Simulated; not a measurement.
## A failed many-body run on NaI (Fm-3m)

A first try at the G0W0 gap of NaI (Fm-3m), what the program said, and an input that works.

Method: G0W0 on PBE, plane waves, PAW.

## (1) Set-up

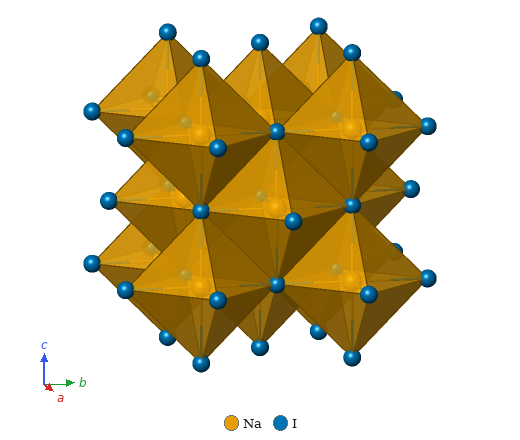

The cell as given, slightly off an axis (sodium orange, iodine blue). This picture shows the conventional cell, with its axes. Some periodic images of atoms are drawn too.

The cell and positions come from the Crystallography Open Database and are kept as given unless a step says otherwise. Spin-orbit coupling is left out unless a step names it. The default PAW set here is soft_2. Its files were made with PBE.

## (2) First try

The input, input.yaml:

```yaml
crystal:
  lattice:
    - [0.0, 3.2364, 3.2364]
    - [3.2364, 0.0, 3.2364]
    - [3.2364, 3.2364, 0.0]
  atoms:
    - { symbol: Na, position: [0.0, 0.0, 0.0] }
    - { symbol: I, position: [0.5, 0.5, 0.5] }
kpoints:
  mp_grid: { grid: [4, 4, 4] }
hamiltonian:
  xc: pbe
scf:
  occupations: { method: fixed }
gw:
  n_empty_bands: 4
  ecut_chi: 40
  qp_bands: [v2, c2]
  qp_kpoints: band_edges
  screening: { model: contour_deformation }
```

The run is started by

```
$ dft run input.yaml --threads 3 --pin off --max-ram 92160MiB --backend cuda --events-out ev --progress --plain --runs-dir out --devices 1 --max-vram 13GiB
```

Numbers of over 12 decimals in the logs are rounded to 6 here.

Output:

```text
GPUs: using 1 of 1 available (devices: 1).
Engine: dft, x86_64-unknown-linux-gnu
Pseudopotentials: kind: paw
Pseudopotential: Na, paw, valence charge 9, recommended cutoff 420 eV (normal), Na.paw
Pseudopotential: I, paw, valence charge 17, recommended cutoff 420 eV (normal), I.paw
Functional definition: PBE
  parameter kappa = 0.804
  parameter beta = 0.066725
  exchange = pbe_x(kappa = kappa, mu = beta*pi^2/3)
  correlation = pbe_c(beta = beta)
device memory: the entry about to start is reckoned to put 1.0 GiB on a device that reports 54.0 GiB free (of which the cap on the GPU budget leaves the run 13.0 GiB)
GPU FFT provider: cuFFT
GPU libraries: cuBLAS 13.8.2, cuFFT 12.4.0, cuSOLVER 12.3.4
Crystal: 2 atoms, lattice volume = 67.798 Å³
Basis set: ecut = 420 eV, 1363 PW (Γ)
Bands: 17, of which v1, the nominal top of the filled ones, is band 13 counted from 1 (12 counted from 0)
Symmetry: 48 space group operations
Space group: Fm-3m (ITA 225), of the structure as read, at distance tolerance 4.1e-5 Å
k-points: 8 of 64
Non-local potential: Na, projectors of the file, l = 0: 3, l = 1: 2, l = 2: 1
Non-local potential: I, projectors of the file, l = 0: 2, l = 1: 2, l = 2: 2, l = 3: 2
PAW form: soft (Blöchl's): semilocal exchange-correlation on the pseudo side does not see the compensation charge
PAW one-centre angular grid: Na, 110 points (default); XC on 64 Gauss nodes
PAW one-centre angular grid: I, 590 points (default); XC on 64 Gauss nodes
Initial density: superposition of atomic densities (neutral atoms: chi_scale 0, normalization atom), corrected by the library's trained network
Initial wavefunctions: pseudopotential atomic-orbital guess
GPU buffer pool allocated for 32768 grid points (all kernels)
GPU transforms: local potential and band sums: pruned to the plane-wave sphere, on 30×32×32
Functional: x = pbe(κ = 0.804, μ = 0.219515), c = pbe(β = 0.066725)
SCF iter   1: F=—  HF=-9001.877174 eV  |F-HF|=—  |Δ(HF+E_count)|=         —  Δρ=6.27e-4  dr2=6.17e-4  ethr=1.77e-3  ⟨swp⟩=5.1  Hψ=604  notcnv=0  defer=12
preconditioner: auto → none  [insulator: Δε(μ)=3.642 eV  Ē_g=10.581 eV  n_scr=14 (ndim 8)  ℏωp=12.8 eV  f_vac=0.068  ε∞_Penn≈2.5]
SCF iter   2: F=—  HF=-9001.877373 eV  |F-HF|=—  |Δ(HF+E_count)|=   1.99e-4  Δρ=7.71e-4  dr2=9.48e-4  ethr=2.37e-6  ⟨swp⟩=2.5  Hψ=331  notcnv=0  defer=13
SCF iter   3: F=—  HF=-9001.877121 eV  |F-HF|=—  |Δ(HF+E_count)|=   2.52e-4  Δρ=4.29e-4  dr2=2.95e-4  ethr=2.37e-6  ⟨swp⟩=2.2  Hψ=197  notcnv=0  defer=12
SCF iter   4: F=—  HF=-9001.877052 eV  |F-HF|=—  |Δ(HF+E_count)|=   6.87e-5  Δρ=1.49e-4  dr2=3.42e-5  ethr=1.14e-6  ⟨swp⟩=2.0  Hψ=186  notcnv=0  defer=12
SCF iter   5: F=—  HF=-9001.877047 eV  |F-HF|=—  |Δ(HF+E_count)|=   5.15e-6  Δρ=5.30e-5  dr2=4.39e-6  ethr=1.32e-7  ⟨swp⟩=2.0  Hψ=167  notcnv=0  defer=11
SCF iter   6: F=—  HF=-9001.877046 eV  |F-HF|=—  |Δ(HF+E_count)|=   7.85e-7  Δρ=3.32e-5  dr2=1.87e-6  ethr=1.69e-8  ⟨swp⟩=1.0  Hψ=136  notcnv=0  defer=11
SCF iter   7: F=—  HF=-9001.877046 eV  |F-HF|=—  |Δ(HF+E_count)|=   4.25e-7  Δρ=1.64e-5  dr2=4.39e-7  ethr=7.20e-9  ⟨swp⟩=2.0  Hψ=160  notcnv=0  defer=11
SCF iter   8: F=-9001.877046 eV  HF=-9001.877046 eV  |F-HF|=6.03e-8  |Δ(HF+E_count)|=   1.11e-7  Δρ=7.16e-6  dr2=8.25e-8  ethr=3.85e-10  ⟨swp⟩=4.5  Hψ=562  notcnv=0
SCF 1 converged in 8 iterations: F = -9001.877046 eV  dr2 = 8.25e-8
[...]
device memory: the entry about to start is reckoned to put 1.4 GiB on a device that reports 54.5 GiB free (of which the cap on the GPU budget leaves the run 13.0 GiB)
NSCF: frozen V_eff on 8 k-points
[...]
device memory: the entry about to start is reckoned to put 0.9 GiB on a device that reports 54.3 GiB free (of which the cap on the GPU budget leaves the run 13.0 GiB)
NSCF: frozen V_eff on 8 k-points
G₀W₀ screening: q 1/8
[... further progress lines ...]
device memory: the entry about to start is reckoned to put 0.3 GiB on a device that reports 53.4 GiB free (of which the cap on the GPU budget leaves the run 13.0 GiB)
NSCF: frozen V_eff on 1 k-points
SCF converged after 8 iterations
Free energy (F): -9001.877046 eV
Harris-Foulkes:  -9001.877046 eV  (|F-HF|=6.03e-8)
Internal energy: -9001.877046 eV  (E = F + TS)
E sigma→0 (E₀):  -9001.877046 eV
Fermi energy:    3.038382 eV
--- Per-component energies (eV) ---
  E_band       = -614.303695
  E_kinetic    = 309.846870
  E_local      = -3350.365093  (includes V_loc(G=0)·N_el)
  E_nonlocal   = 24.987425
  E_hartree    = 1519.190478
  E_xc         = -167.312781
  E_vxc        = -179.054364  (∫ρ·V_xc dr)
  E_paw        = -5080.373786  (= ΣΔE_a)
  E_vpaw       = -458.114873  (= ΣTr[D̂ρ^β])
  E_aug_tail   = -0.000041  (compensation charges beyond the density's cutoff)
  E_ewald      = -2257.850118
  E_smearing   = -0.000000  (= −TS)
  E_closure    = 0.000000  (closes the sum)
  Σ components = -9001.877046   (vs F -9001.877046, Δ=0.00e0)
--- Band table (eV; the first three rows and the last of 8) ---
  k-point 0: bands = [... 9 lower, -7.9769, 3.0384, 3.0384, 3.0384, 6.6804, 10.9971, 10.9971, 10.9971]
  k-point 1: bands = [... 9 lower, -7.8268, 1.7488, 2.8918, 2.8918, 7.9672, 10.5540, 11.0290, 11.0290]
  k-point 2: bands = [... 9 lower, -7.6643, 0.8599, 2.7576, 2.7576, 8.1358, 10.5021, 10.5021, 11.7694]
  k-point 7: bands = [... 9 lower, -7.5788, 1.6331, 1.6331, 2.1075, 8.8669, 10.5348, 10.5348, 10.9589]
--- G₀W₀: contour deformation, 5 samples at zero and on the imaginary axis and 2 off it, 64 q-points, 4 empty bands' worth ---
  eigenvalues of the whole cell's RPA ε∞ on this k-mesh (on a slab, of 1 + 4πα/V) = 3.0995, 3.0995, 3.0995; static W/v taken at q = 0 is 0.322629
  bands read: the sum over 17 bands ends inside a degenerate multiplet in 2 slots, whose members it reads at an even weight; the widest, k=3: bands 17 to 18 (counted from 1) at 1/2 each
  gw.qp_kpoints: band_edges: 6 of 8 stored k-points solved, in 1 pass; an edge of the gap read off the rows below is read off those points alone
    valence top: of the k-points left out ik 4 came nearest to being solved in a further pass, in band 13 (counted from 1, as in the quasiparticle table): it holds the edge there only if its correction is more favourable than any solved in that band by at least 0.527 eV; those differ by 0.221 eV
    conduction bottom: of the k-points left out ik 4 came nearest to being solved in a further pass, in band 14 (counted from 1, as in the quasiparticle table): it holds the edge there only if its correction is more favourable than any solved in that band by at least 1.834 eV; those differ by 0.316 eV
  `?` marks the rows in doubt; gw_qp.tsv's column doubts and the gw_qp event give each row's grounds
    ik  band        ε_KS         Σx   Σc(E_QP)       V_xc       Z   E_QP_lin       E_QP  E_QP is
     0    12      3.0384   -17.5614     2.5629   -14.5415  0.8142     2.5780     2.5813  root
     0    13      3.0384   -17.5614     2.5629   -14.5415  0.8142     2.5780     2.5813  root
     0    14      6.6804    -5.2755    -2.1441    -9.0709  0.8497     8.3670     8.3316  root
     0    15     10.9971    -3.7357    -1.7711    -7.8644  0.8693    13.4582    13.3547  root ?
     1    12      2.8918   -17.3718     2.5811   -14.2929  0.8122     2.3901     2.3941  root
     1    13      2.8918   -17.3718     2.5811   -14.2929  0.8122     2.3901     2.3941  root
     1    14      7.9672    -5.3843    -2.0973    -9.2668  0.8490     9.7981     9.7524  root
     1    15     10.5540    -4.8221    -2.1459    -9.0453  0.8438    12.7214    12.6313  root
     2    12      2.7576   -17.2274     2.6059   -14.0867  0.8102     2.2181     2.2228  root
     2    13      2.7576   -17.2274     2.6059   -14.0867  0.8102     2.2181     2.2228  root
     2    14      8.1358    -4.2489    -2.0423    -7.9347  0.8527     9.8162     9.7793  root
     2    15     10.5021    -4.4203    -2.0097    -8.6039  0.8554    12.7630    12.6760  root
     3    12      2.6344   -17.0969     2.6018   -13.9170  0.8085     2.0507     2.0563  root
     3    13      2.6344   -17.0969     2.6018   -13.9170  0.8085     2.0507     2.0563  root
     3    14      8.3204    -5.7752    -2.1040    -9.8385  0.8477    10.3389    10.2797  root
[...]
5    14      9.2574    -4.5379    -2.0931    -8.5071  0.8505    11.1902    11.1335  root
     5    15      9.8910    -5.7419    -2.2567   -10.2007  0.8406    12.1941    12.0931  root ?
     6    12      2.2948   -16.8329     2.6564   -13.4981  0.8031     1.6081     1.6164  root
     6    13      2.2948   -16.8329     2.6564   -13.4981  0.8031     1.6081     1.6164  root
     6    14      7.5352    -4.5127    -2.0395    -8.3657  0.8524     9.3929     9.3487  root
     6    15      8.6040    -3.3381    -1.8999    -6.9037  0.8581    10.3068    10.2697  root
```

Run time: 6.4 s. Hardware: 1 × NVIDIA H100 80GB HBM3 (shared by 6 runs) with 3 threads of AMD EPYC 7R13 (Zen 3), shared host; peak memory 1 GiB.

The column dr2 measures how far the density is from self-consistency, as an energy; F and HF (Harris–Foulkes) agree once it is small.

**What went wrong?**

The run ended normally, though the input holds a fault or crude settings.

The fault: four empty bands in G0W0. The sums over empty states are cut off almost at the gap, so screening and correlation are far from complete.

It printed a gap of 5.75 eV, which is an artefact of the settings.

## (3) A better input

Now the one-shot GW correction: screening in the RPA, then the self-energy of the levels asked for.

input.yaml: that of step 2 with these lines changed.

```diff
@@ -15,4 +15,4 @@
 gw:
-  n_empty_bands: 4
-  ecut_chi: 40
+  n_empty_bands: 202
+  ecut_chi: 120
   qp_bands: [v2, c2]
```

Output:

```text
GPUs: using 1 of 1 available (devices: 1).
[...]
GPU FFT provider: cuFFT
GPU libraries: cuBLAS 13.8.2, cuFFT 12.4.0, cuSOLVER 12.3.4
Crystal: 2 atoms, lattice volume = 67.798 Å³
Basis set: ecut = 420 eV, 1363 PW (Γ)
Bands: 17, of which v1, the nominal top of the filled ones, is band 13 counted from 1 (12 counted from 0)
[... 1 set-up line as in the run before ...]
[...]
k-points: 8 of 64
[...]
GPU buffer pool allocated for 32768 grid points (all kernels)
[...]
SCF iter   1: F=—  HF=-9001.877174 eV  |F-HF|=—  |Δ(HF+E_count)|=         —  Δρ=6.27e-4  dr2=6.17e-4  ethr=1.77e-3  ⟨swp⟩=5.1  Hψ=604  notcnv=0  defer=12
[...]
SCF iter   8: F=-9001.877046 eV  HF=-9001.877046 eV  |F-HF|=6.03e-8  |Δ(HF+E_count)|=   1.11e-7  Δρ=7.16e-6  dr2=8.25e-8  ethr=3.85e-10  ⟨swp⟩=4.5  Hψ=562  notcnv=0
SCF 1 converged in 8 iterations: F = -9001.877046 eV  dr2 = 8.25e-8
[...]
0    12      3.0384   -17.5614     1.5839   -14.5415  0.7917     1.5714     1.6023  root
     0    13      3.0384   -17.5614     1.5839   -14.5415  0.7917     1.5714     1.6023  root
     0    14      6.6804    -5.2755    -3.2773    -9.0709  0.8329     7.2013     7.1984  root
     0    15     10.9971    -3.7357    -3.5451    -7.8644  0.8151    11.5857    11.5808  root
     1    12      2.8918   -17.3718     1.6228   -14.2929  0.7906     1.4032     1.4358  root
     1    13      2.8918   -17.3718     1.6228   -14.2929  0.7906     1.4032     1.4358  root
     1    14      7.9672    -5.3843    -3.3485    -9.2668  0.8263     8.5044     8.5012  root
     1    15     10.5540    -4.8221    -3.6440    -9.0453  0.8091    11.1385    11.1332  root
[...]
6    12      2.2948   -16.8329     1.8093   -13.4981  0.7853     0.7297     0.7693  root
     6    13      2.2948   -16.8329     1.8093   -13.4981  0.7853     0.7297     0.7693  root
     6    14      7.5352    -4.5127    -3.2362    -8.3657  0.8294     8.1563     8.1520  root
     6    15      8.6040    -3.3381    -3.1690    -6.9037  0.8284     9.0024     9.0006  root
[key lines of the parts left out:]
SCF converged after 8 iterations
Free energy (F): -9001.877046 eV
Fermi energy:    3.038382 eV
```

The job ended after 12 s (1 × NVIDIA H100 80GB HBM3 (shared by 6 runs) with 3 threads; peak memory 1.1 GiB; 6.6 s of CPU time).

This step gave:

```
bands summed                                 : 215
RPA ε∞ on this mesh (eigenvalues)            : 3.208, 3.208, 3.208
plane waves in the screening matrix          : 181
q-points in the mesh                         : 64
G0W0 gap on the mesh                         : 5.596 eV
k of the valence top                         : 0, 0, 0
k of the conduction bottom                   : 0, 0, 0
starting gap on the mesh                     : 3.642 eV
Z at the valence top                         : 0.7917
Z at the conduction bottom                   : 0.8329
least direct G0W0 gap on the computed points : 5.596 eV
```

The gap on the mesh goes from 3.64 eV to 5.60 eV, a correction of +1.95 eV. Between the two edge states, bare exchange in place of the xc potential would open the gap by 6.82 eV, and correlation takes back 4.86 eV.

## (4) Results

```yaml
first_try: converged after 6.4 s
better_run: G0W0 gap on the mesh 5.60 eV (4×4×4 mesh, 202 empty bands, screening to 120 eV)
```

In words: The second run differs in: empty bands and screening cutoff (eV). Bands and cutoff are finite, so the gap is not at the basis limit. The miss can reach some tenths of an eV and take either sign; the mesh is an error of its own. The many-body steps are scalar-relativistic: spin-orbit coupling is not in them.

[Paths, hosts, dates, memory and timing lines, banners, echoed tables and standing remarks are left out of the program output.]

[Logs are printed without paths, hosts, clocks, repeated set-up lines and the standing remarks that a program may print on its own settings, such as how far it seeks lower states.]

[Runs of the session that timed out or met a known fault of the program may be left out.]

[Cells called generated may have been cut or substituted from an entry of the Crystallography Open Database or the Materials Project.]

[Hosts, paths, dates, database ids (printed as entryN), source tags and the programs' standing remarks are cut or masked in the printed files.]
